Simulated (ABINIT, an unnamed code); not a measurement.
## KTaO3 (Pm-3m): response to strain, field and displacements

Aim: elastic and dielectric response of KTaO3 (Pm-3m).

Method: DFT LDA, scalar-relativistic, plane waves, PseudoDojo norm-conserving pseudopotentials, in ABINIT 10.8.3.

**1. Set-up**

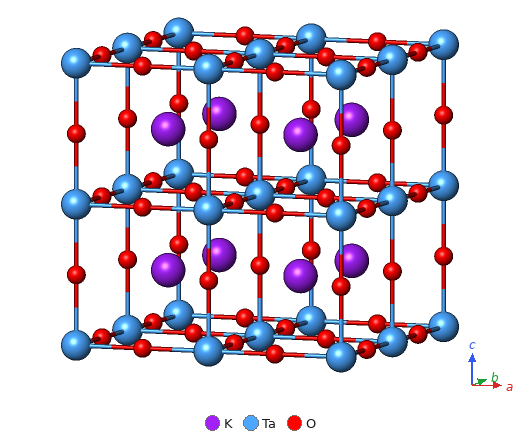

The cell as given, slightly off an axis (potassium purple, tantalum blue, oxygen red). 2×2×2 cells are drawn. Some periodic images of atoms are drawn too.

**2. A probe with smearing**

A first run with smearing and empty bands tells whether the crystal has a gap, which decides between fixed occupations and smearing later on.

Input file probe.abi:

```
# ground state
tolvrs 1.0d-08
prtden 1
prtwf 1

# basis, mesh and filling
ecut 44.0
ecutsm 3.0
ngkpt 4 4 4
nshiftk 1
shiftk 0.0 0.0 0.0
istwfk *1
occopt 7
tsmear 0.005
nband 29
nstep 100
diemac 9.0
prtebands 0
prtgsr 0
useylm 1

# cell and atoms
acell 3*1.0 Angstrom
rprim 
    3.9883 0.0 0.0
    0.0 3.9883 0.0
    0.0 0.0 3.9883
ntypat 3
znucl 19 73 8
natom 5
typat 1 2 3 3 3
xred 
    0.5 0.5 0.5
    0.0 0.0 0.0
    0.5 0.0 0.0
    0.0 0.5 0.0
    0.0 0.0 0.5
pp_dirpath "./pseudo"
pseudos "K.upf, Ta.upf, O.upf"
```

The run is started by

```console
OMP_NUM_THREADS=1 mpirun -n 10 abinit probe.abi > probe.log
```

Numbers of over 12 decimals in the logs are rounded to 6 here.

probe.abo, the main output file:

```text
[banners, grids, parts of the stress and lines that vanish by symmetry left out]
- input  file    -> probe.abi
- output file    -> probe.abo
- root for input  files -> probei
[...]
Symmetries : space group Pm -3 m (#221); Bravais cP (primitive cubic)
[...]
mpw =        6031          nfft =      110592          nkpt =          10
[...]
== DATASET  1 ==================================================================
[...]
cutoff_energies: {ecut:  44.0, pawecutdg:  -1.0, }
[...]
ETOT  1  -144.35495234999    -1.444E+02 1.216E-01 1.982E+03
 ETOT  2  -142.96499717313     1.390E+00 2.112E-02 7.553E+03
 ETOT  3  -144.86253381104    -1.898E+00 1.876E-02 1.267E+02
 ETOT  4  -144.88015023347    -1.762E-02 9.438E-03 4.043E+01
 ETOT  5  -144.88484204077    -4.692E-03 1.721E-03 5.826E+00
[...]
ETOT 10  -144.88628421809    -1.145E-10 5.473E-04 5.247E-08
 ETOT 11  -144.88628421810    -1.293E-11 1.706E-03 1.811E-09
 At SCF step   11       vres2   =  1.81E-09 < tolvrs=  1.00E-08 =>converged.
[...]
sigma(1 1)=  2.57351891E-04  sigma(3 2)=  0.00000000E+00
  sigma(2 2)=  2.57351891E-04  sigma(3 1)=  0.00000000E+00
  sigma(3 3)=  2.57351891E-04  sigma(2 1)=  0.00000000E+00
[...]
convergence: {deltae: -1.293E-11, res2:  1.811E-09, residm:  1.706E-03, diffor: null, }
etotal    :  -1.44886284E+02
[...]
sigma(1 1)=  2.57351891E-04  sigma(3 2)=  0.00000000E+00
  sigma(2 2)=  2.57351891E-04  sigma(3 1)=  0.00000000E+00
  sigma(3 3)=  2.57351891E-04  sigma(2 1)=  0.00000000E+00
[...]
- sigma(1 1)=  7.57155403E+00  sigma(3 2)=  0.00000000E+00
- sigma(2 2)=  7.57155403E+00  sigma(3 1)=  0.00000000E+00
- sigma(3 3)=  7.57155403E+00  sigma(2 1)=  0.00000000E+00
[...]
fcart     -0.0000000000E+00 -0.0000000000E+00 -0.0000000000E+00
           strten      2.5735189069E-04  2.5735189069E-04  2.5735189069E-04
================================================================================

[key lines of the parts left out:]
pressure_GPa:  -7.5716E+00
```

It took 9.9 s on 10 MPI ranks of Arm Neoverse V2, shared host.

This step gave:

- volume per atom: 12.69 Å³
- pressure: -7.572 GPa
- gap on the k-mesh: 2.071 eV

A gap of 2.1 eV opens on this mesh, so the crystal is taken as an insulator.

**3. Relaxing the cell and atoms**

The harmonic expansion needs vanishing forces, and a free crystal bears no stress, so cell and atoms are brought to rest. Stress is more sensitive to the basis than forces are: the last 3 Ha under the cutoff are smoothed with ecutsm.

Input file relax.abi:

```
# relaxation
ionmov 2
optcell 2
dilatmx 1.08
ntime 40
tolmxf 1.0d-05
tolvrs 1.0d-14
prtwf 0
prtden 0
chksymtnons 0

# basis, mesh and filling
ecut 44.0
ecutsm 3.0
ngkpt 6 6 6
nshiftk 1
shiftk 0.0 0.0 0.0
istwfk *1
occopt 1
nband 20
nstep 100
diemac 9.0
prtebands 0
prtgsr 0
useylm 1

# cell and atoms
acell 3*1.0 Angstrom
rprim 
    3.9883 0.0 0.0
    0.0 3.9883 0.0
    0.0 0.0 3.9883
ntypat 3
znucl 19 73 8
natom 5
typat 1 2 3 3 3
xred 
    0.5 0.5 0.5
    0.0 0.0 0.0
    0.5 0.0 0.0
    0.0 0.5 0.0
    0.0 0.0 0.5
pp_dirpath "./pseudo"
pseudos "K.upf, Ta.upf, O.upf"
```

The run is started by

```console
OMP_NUM_THREADS=1 mpirun -n 16 abinit relax.abi > relax.log
```

relax.abo, the main output file:

```text
[banners, grids, parts of the stress and lines that vanish by symmetry left out]
- input  file    -> relax.abi
- output file    -> relax.abo
- root for input  files -> relaxi
[...]
Symmetries : space group Pm -3 m (#221); Bravais cP (primitive cubic)
[...]
mpw =        7571          nfft =      125000          nkpt =          20
[...]
== DATASET  1 ==================================================================
[...]
-    --> not optimal distribution: autoparal keyword recommended in input file <--
[...]
cutoff_energies: {ecut:  44.0, pawecutdg:  -1.0, }
[...]
ETOT  1  -144.40826721957    -1.444E+02 2.526E-01 1.227E+03
 ETOT  2  -144.42405315947    -1.579E-02 3.146E-02 1.842E+03
 ETOT  3  -144.85118094818    -4.271E-01 9.970E-02 1.901E+02
 ETOT  4  -144.87751360334    -2.633E-02 2.382E-03 5.368E+01
 ETOT  5  -144.88702797291    -9.514E-03 1.806E-04 6.135E-01
[...]
At SCF step   17       vres2   =  3.03E-15 < tolvrs=  1.00E-14 =>converged.
[...]
sigma(1 1)=  2.58505223E-04  sigma(3 2)=  0.00000000E+00
  sigma(2 2)=  2.58505223E-04  sigma(3 1)=  0.00000000E+00
  sigma(3 3)=  2.58505223E-04  sigma(2 1)=  0.00000000E+00
[...]
convergence: {deltae: -2.984E-12, res2:  3.034E-15, residm:  5.060E-14, diffor: null, }
etotal    :  -1.44887169E+02
[...]
ETOT  1  -144.87879898861    -1.449E+02 5.824E-04 1.197E+02
[...]
At SCF step   15       vres2   =  2.12E-15 < tolvrs=  1.00E-14 =>converged.
[...]
sigma(1 1)=  1.02723464E-04  sigma(3 2)=  0.00000000E+00
  sigma(2 2)=  1.02723464E-04  sigma(3 1)=  0.00000000E+00
  sigma(3 3)=  1.02723464E-04  sigma(2 1)=  0.00000000E+00
[...]
convergence: {deltae:  4.292E-12, res2:  2.120E-15, residm:  3.678E-18, diffor: null, }
etotal    :  -1.44888971E+02
[...]
ETOT  1  -144.88508422020    -1.449E+02 1.044E-02 4.956E+01
[...]
At SCF step   15       vres2   =  2.62E-15 < tolvrs=  1.00E-14 =>converged.
[...]
sigma(1 1)= -5.75764999E-06  sigma(3 2)=  0.00000000E+00
  sigma(2 2)= -5.75764999E-06  sigma(3 1)=  0.00000000E+00
  sigma(3 3)= -5.75764999E-06  sigma(2 1)=  0.00000000E+00
[...]
convergence: {deltae: -1.364E-12, res2:  2.620E-15, residm:  1.756E-18, diffor: null, }
etotal    :  -1.44889275E+02
[...]
ETOT  1  -144.88926415640    -1.449E+02 6.873E-10 1.404E-01
[...]
At SCF step   12       vres2   =  6.11E-15 < tolvrs=  1.00E-14 =>converged.
[...]
sigma(1 1)=  1.14101055E-07  sigma(3 2)=  0.00000000E+00
  sigma(2 2)=  1.14101055E-07  sigma(3 1)=  0.00000000E+00
  sigma(3 3)=  1.14101055E-07  sigma(2 1)=  0.00000000E+00
[...]
convergence: {deltae: -2.842E-13, res2:  6.111E-15, residm:  2.875E-17, diffor: null, }
etotal    :  -1.44889276E+02
[...]
ETOT  1  -144.88927618767    -1.449E+02 5.927E-12 5.300E-05
[...]
ETOT  9  -144.88927619221    -2.359E-12 7.960E-18 1.543E-14
 ETOT 10  -144.88927619222    -7.560E-12 5.237E-19 5.930E-16
 At SCF step   10       vres2   =  5.93E-16 < tolvrs=  1.00E-14 =>converged.
[...]
sigma(1 1)=  1.19458944E-10  sigma(3 2)=  0.00000000E+00
  sigma(2 2)=  1.19458946E-10  sigma(3 1)=  0.00000000E+00
  sigma(3 3)=  1.19458950E-10  sigma(2 1)=  0.00000000E+00
[...]
convergence: {deltae: -7.560E-12, res2:  5.930E-16, residm:  5.237E-19, diffor: null, }
etotal    :  -1.44889276E+02
[...]
At Broyd/MD step   5, gradients are converged :
[...]
sigma(1 1)=  1.19458944E-10  sigma(3 2)=  0.00000000E+00
  sigma(2 2)=  1.19458946E-10  sigma(3 1)=  0.00000000E+00
  sigma(3 3)=  1.19458950E-10  sigma(2 1)=  0.00000000E+00
[...]
- sigma(1 1)=  3.51460349E-06  sigma(3 2)=  0.00000000E+00
- sigma(2 2)=  3.51460354E-06  sigma(3 1)=  0.00000000E+00
- sigma(3 3)=  3.51460364E-06  sigma(2 1)=  0.00000000E+00
[...]
fcart     -0.0000000000E+00 -0.0000000000E+00 -0.0000000000E+00
           strten      1.1945894447E-10  1.1945894621E-10  1.1945894968E-10
================================================================================

[key lines of the parts left out:]
pressure_GPa:  -3.5146E-06
Total energy (etotal) [Ha]= -1.44889276192216E+02
```

It took 67 s on 16 MPI ranks; 18 min of CPU time.

Step by step:

```
step  energy less that of the first step (eV)  largest force (eV/Å)  volume (Å³)
   1                                   0.0000                0.0000        63.44
   2                                  -0.0490                0.0000        61.98
   3                                  -0.0573                0.0000        61.06
   4                                  -0.0573                0.0000        61.11
   5                                  -0.0573                0.0000        61.10
```

```
conventional cell, symmetrised  before  after  change
                         a (Å)   3.988  3.939  -1.2 %
                         b (Å)   3.988  3.939  -1.2 %
                         c (Å)   3.988  3.939  -1.2 %
              volume (Å³/atom)   12.69  12.22  -3.7 %
```

Read from the output:

```yaml
volume_per_atom: 12.22 Å³
pressure: -3.51e-6 GPa
```

The volume changes by -3.7 % in this run and stands -3.7 % from the first cell.

**4. Self-consistent run for the response**

The response is built on these wavefunctions, so the potential is converged far more tightly than an energy would need. The mesh is shifted off Γ, since shifted meshes converge sums over the zone faster. ecutsm smooths the kinetic energy at the cutoff, which the strain response needs since the basis changes with the cell.

Input file gs.abi:

```
# ground state
tolvrs 1.0d-16
prtden 1
prtwf 1

# basis, mesh and filling
ecut 44.0
ecutsm 3.0
ngkpt 6 6 6
nshiftk 1
shiftk 0.5 0.5 0.5
istwfk *1
occopt 1
nband 20
nstep 100
diemac 9.0
prtebands 0
prtgsr 0
useylm 1

# cell and atoms
acell 3*1.0 Angstrom
rprim 
    3.938751397 0.0 0.0
    0.0 3.938751397 0.0
    0.0 0.0 3.938751397
ntypat 3
znucl 19 73 8
natom 5
typat 1 2 3 3 3
xred 
    0.5 0.5 0.5
    0.0 0.0 0.0
    0.5 0.0 0.0
    0.0 0.5 0.0
    0.0 0.0 0.5
pp_dirpath "./pseudo"
pseudos "K.upf, Ta.upf, O.upf"
```

The run is started by

```console
OMP_NUM_THREADS=1 mpirun -n 16 abinit gs.abi > gs.log
```

gs.abo, the main output file:

```text
[banners, grids, parts of the stress and lines that vanish by symmetry left out]
- input  file    -> gs.abi
- output file    -> gs.abo
- root for input  files -> gsi
[...]
Symmetries : space group Pm -3 m (#221); Bravais cP (primitive cubic)
[...]
mpw =        5768          nfft =      110592          nkpt =          10
[...]
== DATASET  1 ==================================================================
[...]
-    --> not optimal distribution: autoparal keyword recommended in input file <--
[...]
cutoff_energies: {ecut:  44.0, pawecutdg:  -1.0, }
[...]
ETOT  1  -144.45803548099    -1.445E+02 2.674E-01 1.239E+03
 ETOT  2  -144.31260348124     1.454E-01 7.572E-02 2.144E+03
 ETOT  3  -144.86283208670    -5.502E-01 2.153E-02 1.304E+02
 ETOT  4  -144.88380975720    -2.098E-02 7.243E-04 2.884E+01
 ETOT  5  -144.88917439372    -5.365E-03 3.542E-05 6.933E-01
[...]
ETOT 18  -144.88935059624     2.217E-12 1.244E-17 6.334E-16
 ETOT 19  -144.88935059624    -6.082E-12 3.333E-18 2.628E-18
 At SCF step   19       vres2   =  2.63E-18 < tolvrs=  1.00E-16 =>converged.
[...]
sigma(1 1)=  7.48642447E-08  sigma(3 2)=  0.00000000E+00
  sigma(2 2)=  7.48642447E-08  sigma(3 1)=  0.00000000E+00
  sigma(3 3)=  7.48642447E-08  sigma(2 1)=  0.00000000E+00
[...]
convergence: {deltae: -6.082E-12, res2:  2.628E-18, residm:  3.333E-18, diffor: null, }
etotal    :  -1.44889351E+02
[...]
sigma(1 1)=  7.48642447E-08  sigma(3 2)=  0.00000000E+00
  sigma(2 2)=  7.48642447E-08  sigma(3 1)=  0.00000000E+00
  sigma(3 3)=  7.48642447E-08  sigma(2 1)=  0.00000000E+00
[...]
- sigma(1 1)=  2.20258212E-03  sigma(3 2)=  0.00000000E+00
- sigma(2 2)=  2.20258212E-03  sigma(3 1)=  0.00000000E+00
- sigma(3 3)=  2.20258212E-03  sigma(2 1)=  0.00000000E+00
[...]
fcart     -0.0000000000E+00 -0.0000000000E+00 -0.0000000000E+00
           strten      7.4864244680E-08  7.4864244679E-08  7.4864244672E-08
================================================================================

[key lines of the parts left out:]
pressure_GPa:  -2.2026E-03
```

The job ended after 9.7 s (16 MPI ranks; 2.6 min of CPU time).

Numbers from this step:

```
pressure : -0.002203 GPa
```

The cell stands at -0.0022 GPa, close enough for phonons.

**5. The gap at rest**

Empty bands on the ground state's density check that the gap assumed so far is there in this cell.

Input file gap.abi:

```
# empty bands on the ground state's density
iscf -2
getden_filepath "gso_DEN"
tolwfr 1.0d-12
nbdbuf 2
prtwf 0

# basis, mesh and filling
ecut 44.0
ecutsm 3.0
ngkpt 6 6 6
nshiftk 1
shiftk 0.0 0.0 0.0
istwfk *1
occopt 1
nband 24
nstep 100
diemac 9.0
prtebands 0
prtgsr 0
useylm 1

# cell and atoms
acell 3*1.0 Angstrom
rprim 
    3.938751397 0.0 0.0
    0.0 3.938751397 0.0
    0.0 0.0 3.938751397
ntypat 3
znucl 19 73 8
natom 5
typat 1 2 3 3 3
xred 
    0.5 0.5 0.5
    0.0 0.0 0.0
    0.5 0.0 0.0
    0.0 0.5 0.0
    0.0 0.0 0.5
pp_dirpath "./pseudo"
pseudos "K.upf, Ta.upf, O.upf"
```

The run is started by

```console
OMP_NUM_THREADS=1 mpirun -n 16 abinit gap.abi > gap.log
```

gap.abo, the main output file:

```text
[banners, grids, parts of the stress and lines that vanish by symmetry left out]
- input  file    -> gap.abi
- output file    -> gap.abo
- root for input  files -> gapi
[...]
Symmetries : space group Pm -3 m (#221); Bravais cP (primitive cubic)
[...]
mpw =        5832          nfft =      110592          nkpt =          20
[...]
== DATASET  1 ==================================================================
[...]
-    --> not optimal distribution: autoparal keyword recommended in input file <--
[...]
cutoff_energies: {ecut:  44.0, pawecutdg:  -1.0, }
[...]
-outvars: echo values of variables after computation
            acell      1.8897261259E+00  1.8897261259E+00  1.8897261259E+00 Bohr
================================================================================
```

It took 9.4 s on 16 MPI ranks.

Read from the output:

```
gap on the k-mesh : 2.167 eV
```

In this cell the gap on the mesh is 2.2 eV, indirect (smallest direct 2.8 eV), so fixed occupations hold.

(Part 1 of 4 ends here.)

[Host names and launcher messages were left out of these logs when they were recorded.]

[Logs are printed without paths, hosts, clocks, repeated set-up lines and the standing remarks that a program may print on its own settings, such as how far it seeks lower states.]

[Hosts, paths, dates, database ids (printed as entryN), source tags and the programs' standing remarks are cut or masked in the printed files.]
